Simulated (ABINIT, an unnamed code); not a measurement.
# CuCl (Nantokite): one start, several treatments of the self-energy

Wanted: the gap of CuCl (Nantokite) under several approximations, with cost.

Main program and level: ABINIT 10.8.3; PBE and many-body steps on it, plane waves.

The database entry behind the starting cell differs from later determinations by our own check (0.1 to 0.3 % short, probably kX units), so it need not match the best structure at ambient conditions.

In doubt: a PseudoDojo file used here is known to give poor structures and forces, which bears on pressures, cells, forces and phonons.

### Step 1. The structure

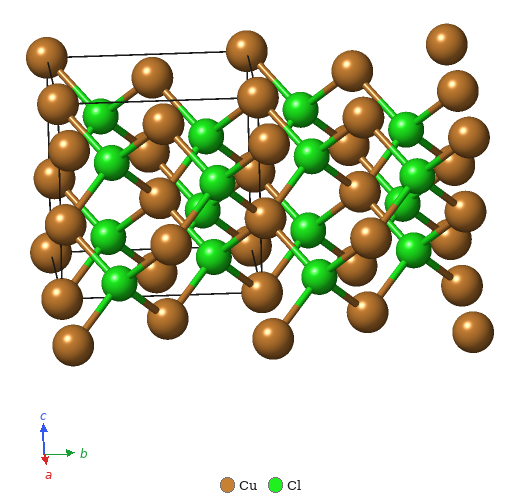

The starting structure, seen slightly off an axis (copper orange, chlorine green). 2×2×1 cells are drawn. This picture shows the conventional cell, with its axes. Bonds to atoms that aren't drawn are left out. Some periodic images of atoms are drawn too.

The cell and positions come from the Crystallography Open Database and are kept as given unless a step says otherwise.

### Step 2. Empty states on the mesh, 6×6×6 mesh, 375 bands

This step: ABINIT 10.8.3; DFT, PBE, plane waves, norm-conserving pseudopotentials.

The sums over transitions need many empty states on a uniform mesh; this step solves for them.

File run.abi:

```
acell 3*1.0 Angstrom
rprim 
  -0.000000000000 2.702850000000 2.702850000000
  2.702850000000 -0.000000000000 2.702850000000
  2.702850000000 2.702850000000 -0.000000000000
ntypat 2
znucl 29 17
natom 2
typat 1 2
xred 
  0.000000000000 0.000000000000 0.000000000000
  0.250000000000 0.250000000000 0.250000000000
pp_dirpath "pseudos"
pseudos "Cu.upf, Cl.upf"
ecut 42
ngkpt 6 6 6
nshiftk 1
shiftk 0 0 0
kptopt 1
chksymbreak 0
irdden 1
istwfk *1
nband 375
prtvol 0
optdriver 6
gwr_task "HDIAGO"
paral_kgb 0
occopt 1
indata_prefix "in"
outdata_prefix "out"
tmpdata_prefix "tmp"
```

The run is started by

```console
> OMP_NUM_THREADS=1 mpirun -n 8 abinit run.abi > log
```

Output:

```text
.Version 10.8.3 of ABINIT. v10.8.2 released Aug 2026.

 Symmetries : space group F-4 3 m (#216); Bravais cF (face-center cubic)
[... echo of the input left out ...]
== DATASET  1 ==================================================================
-   mpi_nproc: 8, omp_nthreads: 1 (-1 if OMP is not activated)

--- !DatasetInfo
iteration_state: {dtset: 1, }
dimensions: {natom: 2, nkpt: 16, mband: 375, nsppol: 1, nspinor: 1, nspden: 1, mpw: 3490, }
cutoff_energies: {ecut:  42.0, pawecutdg:  -1.0, }
[...]
Direct band gap semiconductor
 Fundamental gap:     0.533 (eV)
   VBM:     4.477 (eV) at k: [ 0.0000E+00,  0.0000E+00,  0.0000E+00]
   CBM:     5.010 (eV) at k: [ 0.0000E+00,  0.0000E+00,  0.0000E+00]
 Direct gap:         0.533 (eV) at k: [ 0.0000E+00,  0.0000E+00,  0.0000E+00]

== END DATASET(S) ==============================================================
================================================================================

 -outvars: echo values of variables after computation  --------
           etotal      0.0000000000E+00
            nband         375
             nkpt          16
          spgroup         216
 [... the other variables as echoed above ...]

 Calculation completed.
```

The job ended after 71 s (8 MPI ranks of Arm Neoverse V1, shared host; peak memory 5.7 GiB).

This step gave:

- gap: 0.5332 eV
- k of the valence top: 0, 0, 0
- k of the conduction bottom: 0, 0, 0
- least direct gap: 0.5332 eV
- k points computed: 16
- lowest point of the top converged band, above the valence top: 237.5417 eV

On this mesh the gap is 0.533 eV.

The density comes from a self-consistent run that is not shown.

### Step 3. Screening, 6×6×6 mesh, 157 bands, screening to 212.2 eV

The RPA dielectric matrix is built and inverted for each q.

This step: RPA screening on PBE, plane waves, norm-conserving pseudopotentials.

Changes to run.abi since step 2:

```diff
@@ -20,10 +20,11 @@
 chksymbreak 0
-irdden 1
 istwfk *1
-nband 375
-prtvol 0
-optdriver 6
-gwr_task "HDIAGO"
-paral_kgb 0
 occopt 1
+irdwfk 1
+optdriver 3
+nband 157
+ecuteps 7.8
+inclvkb 2
+awtr 1
+symchi 1
 indata_prefix "in"
```

Output:

```text
.Version 10.8.3 of ABINIT. v10.8.2 released Aug 2026.

 Symmetries : space group F-4 3 m (#216); Bravais cF (face-center cubic)
[... echo of the input left out ...]
== DATASET  1 ==================================================================
-   mpi_nproc: 8, omp_nthreads: 1 (-1 if OMP is not activated)

--- !DatasetInfo
iteration_state: {dtset: 1, }
dimensions: {natom: 2, nkpt: 16, mband: 157, nsppol: 1, nspinor: 1, nspden: 1, mpw: 3490, }
cutoff_energies: {ecut:  42.0, pawecutdg:  -1.0, }
electrons: {nelect:   2.60000000E+01, charge:   0.00000000E+00, occopt:   1.00000000E+00, tsmear:   1.00000000E-02, }

 SCREENING: Calculation of the susceptibility and dielectric matrices

 Based on a program developped by R.W. Godby, V. Olevano, G. Onida, and L. Reining.
 Incorporated in ABINIT by V. Olevano, G.-M. Rignanese, and M. Torrent.
.Using double precision arithmetic ; gwpc =  8

[... cell and pseudopotentials left out ...]
--------------------------------------------------------------------------------

 ==== K-mesh for the wavefunctions ====
 Number of points in the irreducible wedge :    16
[... list of points left out ...]
 Together with 24 symmetry operations and time-reversal symmetry
 yields   216 points in the full Brillouin Zone.

 ==== Q-mesh for the screening function ====
 Number of points in the irreducible wedge :    16
[... list of points left out ...]
 Together with 24 symmetry operations and time-reversal symmetry
 yields   216 points in the full Brillouin Zone.

 setmesh: FFT mesh size selected  =    30x   30x   30
          total number of points  =        27000

 vcoul_init : cutoff-mode = AUXILIARY_FUNCTION
 q-points for optical limit:   1
     1)      0.000010    0.000020    0.000030

- screening: taking advantage of time-reversal symmetry
- Maximum band index for partially occupied states nbvw = 13
- Remaining bands to be divided among processors   nbcw = 144
- Number of bands treated by each node ~18

 Number of electrons calculated from density =   26.0000; Expected =   26.0000
 average of density, n =  0.097562
 r_s =    1.3475
 omega_plasma =   30.1298 [eV]

 calculating chi0 at frequencies [eV] :
  1    0.000000E+00    0.000000E+00
  2    0.000000E+00    3.012979E+01

--------------------------------------------------------------------------------
  q-point number  1        q = ( 0.000000, 0.000000, 0.000000) [r.l.u.]
--------------------------------------------------------------------------------
[... chi0 elements left out ...]
 For q-point:  0.000010 0.000020 0.000030
  dielectric constant =   7.7759
  dielectric constant without local fields =   8.1946

  Average fulfillment of the sum rule on Im[epsilon] for q-point    1 :     59.45  [%]
[... wings left out ...]
  q-point number  2        q = ( 0.166667, 0.000000, 0.000000) [r.l.u.]
--------------------------------------------------------------------------------
[... chi0 elements left out ...]
  Average fulfillment of the sum rule on Im[epsilon] for q-point    2 :     69.63  [%]

 [... 14 further q-points ...]
```

It took 3.3 min on 8 MPI ranks; peak memory 2.8 GiB; 26 min of CPU time.

Numbers from this step:

```
ε∞ with local fields, on this mesh, along the program's q direction : 7.776
the same without local fields                                       : 8.195
plasma frequency                                                    : 30.13 eV
plane waves in the screening matrix                                 : 283
```

Local fields lower ε∞ by 5 %.

### Step 4. G0W0, Godby-Needs plasmon pole

The self-energy is evaluated for the states that the input lists, and the levels follow from it, in one-shot runs by the linearised quasiparticle equation.

This step: G0W0 on PBE, plane waves, norm-conserving pseudopotentials.

Changes to run.abi since step 3:

```diff
@@ -23,8 +23,15 @@
 irdwfk 1
-optdriver 3
+optdriver 4
 nband 157
+gwcalctyp 0
+ecutsigx 42
+symsigma 1
+nkptgw 1
+kptgw 
+  0.0000000000 0.0000000000 0.0000000000
+bdgw 
+  11 17
 ecuteps 7.8
-inclvkb 2
-awtr 1
-symchi 1
+irdscr 1
+ppmodel 1
 indata_prefix "in"
```

Output:

```text
.Version 10.8.3 of ABINIT. v10.8.2 released Aug 2026.

 Symmetries : space group F-4 3 m (#216); Bravais cF (face-center cubic)
[... echo of the input left out ...]
== DATASET  1 ==================================================================
-   mpi_nproc: 8, omp_nthreads: 1 (-1 if OMP is not activated)

--- !DatasetInfo
iteration_state: {dtset: 1, }
dimensions: {natom: 2, nkpt: 16, mband: 157, nsppol: 1, nspinor: 1, nspden: 1, mpw: 3490, }
cutoff_energies: {ecut:  42.0, pawecutdg:  -1.0, }
electrons: {nelect:   2.60000000E+01, charge:   0.00000000E+00, occopt:   1.00000000E+00, tsmear:   1.00000000E-02, }

 SIGMA: Calculation of the GW corrections

 Based on a program developped by R.W. Godby, V. Olevano, G. Onida, and L. Reining.
 Incorporated in ABINIT by V. Olevano, G.-M. Rignanese, and M. Torrent.
.Using double precision arithmetic ; gwpc =  8

[... cell and pseudopotentials left out ...]
--------------------------------------------------------------------------------

 ==== K-mesh for the wavefunctions ====
 Number of points in the irreducible wedge :    16
[... list of points left out ...]
 Together with 24 symmetry operations and time-reversal symmetry
 yields   216 points in the full Brillouin Zone.

 ==== Q-mesh for screening function ====
 Number of points in the irreducible wedge :    16
[... list of points left out ...]
 Together with 24 symmetry operations and time-reversal symmetry
 yields   216 points in the full Brillouin Zone.

 vcoul_init : cutoff-mode = AUXILIARY_FUNCTION
 q-points for optical limit:   1
     1)      0.000010    0.000020    0.000030
 setmesh: FFT mesh size selected  =    45x   45x   45
          total number of points  =        91125

 Number of electrons calculated from density =   26.0000; Expected =   26.0000
 average of density, n =  0.097562
 r_s =    1.3475
 omega_plasma =   30.1298 [eV]

 === KS Band Gaps ===
  >>>> For spin  1
   Minimum direct gap =   0.5332 [eV], located at k-point      :   0.0000  0.0000  0.0000
   Fundamental gap    =   0.5332 [eV], Top of valence bands at :   0.0000  0.0000  0.0000
                                       Bottom of conduction at :   0.0000  0.0000  0.0000
 SIGMA fundamental parameters:
 PLASMON POLE MODEL  1
 number of plane-waves for SigmaX                 3479
 number of plane-waves for SigmaC and W            283
 number of plane-waves for wavefunctions          3479
 number of bands                                   157
 number of independent spin polarizations            1
 number of spinorial components                      1
 number of k-points in IBZ                          16
 number of q-points in IBZ                          16
 number of symmetry operations                      24
 number of k-points in BZ                          216
 number of q-points in BZ                          216
 number of frequencies for dSigma/dE                 9
 frequency step for dSigma/dE [eV]                0.25
 number of omega for Sigma on real axis              0
 max omega for Sigma on real axis  [eV]           0.00
 zcut for avoiding poles [eV]                     0.10

 EPSILON^-1 parameters (SCR file):
 dimension of the eps^-1 matrix on file            283
 dimension of the eps^-1 matrix used               283
 number of plane-waves for wavefunctions          3479
 number of bands                                   157
 number of q-points in IBZ                          16
 number of frequencies                               2
 number of real frequencies                          1
 number of imag frequencies                          1

 matrix elements of self-energy operator (all in [eV])

 Perturbative Calculation

--- !SelfEnergy_ee
iteration_state: {dtset: 1, }
kpoint     : [   0.000,    0.000,    0.000, ]
spin       : 1
KS_gap     :    0.533
QP_gap     :    1.192
Delta_QP_KS:    0.659
data: !SigmaeeData |
     Band     E0 <VxcDFT>   SigX SigC(E0)      Z dSigC/dE  Sig(E)    E-E0       E
       11   4.477 -28.889 -35.822   6.169   0.747  -0.339 -29.460  -0.570   3.907
       12   4.477 -28.889 -35.822   6.169   0.747  -0.339 -29.460  -0.570   3.907
       13   4.477 -28.889 -35.822   6.169   0.747  -0.339 -29.460  -0.570   3.907
       14   5.010 -10.304  -6.076  -4.120   0.821  -0.218 -10.215   0.089   5.099
       15  11.118 -11.252  -6.005  -4.614   0.816  -0.225 -10.735   0.517  11.635
       16  11.118 -11.252  -6.005  -4.614   0.816  -0.225 -10.735   0.517  11.635
       17  11.118 -11.252  -6.005  -4.614   0.816  -0.225 -10.735   0.517  11.635

== END DATASET(S) ==============================================================
================================================================================

 -outvars: echo values of variables after computation  --------
           etotal      0.0000000000E+00
            nband         157
             nkpt          16
          spgroup         216
 [... the other variables as echoed above ...]

 Calculation completed.
```

It took 12 s on 8 MPI ranks; peak memory 2.3 GiB.

Numbers from this step:

* G0W0 gap on the points computed: 1.192 eV
* starting gap on the mesh: 0.5332 eV
* k of the valence top: 0, 0, 0
* k of the conduction bottom: 0, 0, 0
* Z at the valence top: 0.747
* Z at the conduction bottom: 0.821
* least direct G0W0 gap on the computed points: 1.192 eV

The gap on the mesh goes from 0.53 eV to 1.19 eV, a correction of +0.66 eV.

### Step 5. G0W0, Engel-Farid plasmon pole

Changes to run.abi since step 4:

```diff
@@ -35,3 +35,3 @@
 irdscr 1
-ppmodel 1
+ppmodel 4
 indata_prefix "in"
```

Output:

```text
.Version 10.8.3 of ABINIT. v10.8.2 released Aug 2026.

 Symmetries : space group F-4 3 m (#216); Bravais cF (face-center cubic)
[... echo of the input left out ...]
== DATASET  1 ==================================================================
-   mpi_nproc: 8, omp_nthreads: 1 (-1 if OMP is not activated)

--- !DatasetInfo
iteration_state: {dtset: 1, }
dimensions: {natom: 2, nkpt: 16, mband: 157, nsppol: 1, nspinor: 1, nspden: 1, mpw: 3490, }
cutoff_energies: {ecut:  42.0, pawecutdg:  -1.0, }
electrons: {nelect:   2.60000000E+01, charge:   0.00000000E+00, occopt:   1.00000000E+00, tsmear:   1.00000000E-02, }

 SIGMA: Calculation of the GW corrections

 Based on a program developped by R.W. Godby, V. Olevano, G. Onida, and L. Reining.
 Incorporated in ABINIT by V. Olevano, G.-M. Rignanese, and M. Torrent.
.Using double precision arithmetic ; gwpc =  8

[... cell and pseudopotentials left out ...]
--------------------------------------------------------------------------------

 ==== K-mesh for the wavefunctions ====
 Number of points in the irreducible wedge :    16
[... list of points left out ...]
 Together with 24 symmetry operations and time-reversal symmetry
 yields   216 points in the full Brillouin Zone.

 ==== Q-mesh for screening function ====
 Number of points in the irreducible wedge :    16
[... list of points left out ...]
 Together with 24 symmetry operations and time-reversal symmetry
 yields   216 points in the full Brillouin Zone.

 vcoul_init : cutoff-mode = AUXILIARY_FUNCTION
 q-points for optical limit:   1
     1)      0.000010    0.000020    0.000030
 setmesh: FFT mesh size selected  =    45x   45x   45
          total number of points  =        91125

 Number of electrons calculated from density =   26.0000; Expected =   26.0000
[...]
number of q-points in BZ                          216
 number of frequencies for dSigma/dE                 9
 frequency step for dSigma/dE [eV]                0.25
 number of omega for Sigma on real axis              0
 max omega for Sigma on real axis  [eV]           0.00
 zcut for avoiding poles [eV]                     0.10

 EPSILON^-1 parameters (SCR file):
 dimension of the eps^-1 matrix on file            283
 dimension of the eps^-1 matrix used               283
 number of plane-waves for wavefunctions          3479
 number of bands                                   157
 number of q-points in IBZ                          16
 number of frequencies                               2
 number of real frequencies                          1
 number of imag frequencies                          1

 matrix elements of self-energy operator (all in [eV])

 Perturbative Calculation

--- !SelfEnergy_ee
iteration_state: {dtset: 1, }
kpoint     : [   0.000,    0.000,    0.000, ]
spin       : 1
KS_gap     :    0.533
QP_gap     :    1.057
Delta_QP_KS:    0.523
data: !SigmaeeData |
     Band     E0 <VxcDFT>   SigX SigC(E0)      Z dSigC/dE  Sig(E)    E-E0       E
       11   4.477 -28.889 -35.822   6.064   0.769  -0.301 -29.557  -0.668   3.809
       12   4.477 -28.889 -35.822   6.064   0.769  -0.301 -29.557  -0.668   3.809
       13   4.477 -28.889 -35.822   6.064   0.769  -0.301 -29.557  -0.668   3.809
       14   5.010 -10.304  -6.076  -4.401   0.833  -0.200 -10.448  -0.144   4.866
       15  11.118 -11.252  -6.005  -4.808   0.826  -0.210 -10.889   0.363  11.481
       16  11.118 -11.252  -6.005  -4.808   0.826  -0.210 -10.889   0.363  11.481
       17  11.118 -11.252  -6.005  -4.808   0.826  -0.210 -10.889   0.363  11.481

== END DATASET(S) ==============================================================
================================================================================

 -outvars: echo values of variables after computation  --------
           etotal      0.0000000000E+00
            nband         157
             nkpt          16
          spgroup         216
 [... the other variables as echoed above ...]

 Calculation completed.
```

Wall time 7.8 s (8 MPI ranks); peak memory 1.6 GiB.

Numbers from this step:

```yaml
g0w0_gap_on_the_points_computed: 1.057 eV
starting_gap_on_the_mesh: 0.5332 eV
k_of_the_valence_top: 0, 0, 0
k_of_the_conduction_bottom: 0, 0, 0
z_at_the_valence_top: 0.769
z_at_the_conduction_bottom: 0.833
least_direct_g0w0_gap_on_the_computed_points: 1.057 eV
```

Against G0W0 in ABINIT (6×6×6 mesh, 157 bands, screening to 212.2 eV, Godby-Needs plasmon pole), the gap moves by −0.135 eV.

[end of part 1 of 2]

[Paths, hosts, dates, memory and timing lines, banners, echoed tables and standing remarks are left out of the program output.]

[Logs are printed without paths, hosts, clocks, repeated set-up lines and the standing remarks that a program may print on its own settings, such as how far it seeks lower states.]

[Runs of the session that timed out or met a known fault of the program may be left out.]

[Hosts, paths, dates, database ids (printed as entryN), source tags and the programs' standing remarks are cut or masked in the printed files.]

[G0W0 gaps are taken among the corrected bands and points alone; a level outside them can change the order at an edge.]

[Where the unnamed code stands beside ABINIT at settings called matched, ABINIT's density can come from a denser mesh and the files from another edition; pairs whose starting gaps differed by over 0.03 eV were left out, so agreement reads better than it is.]
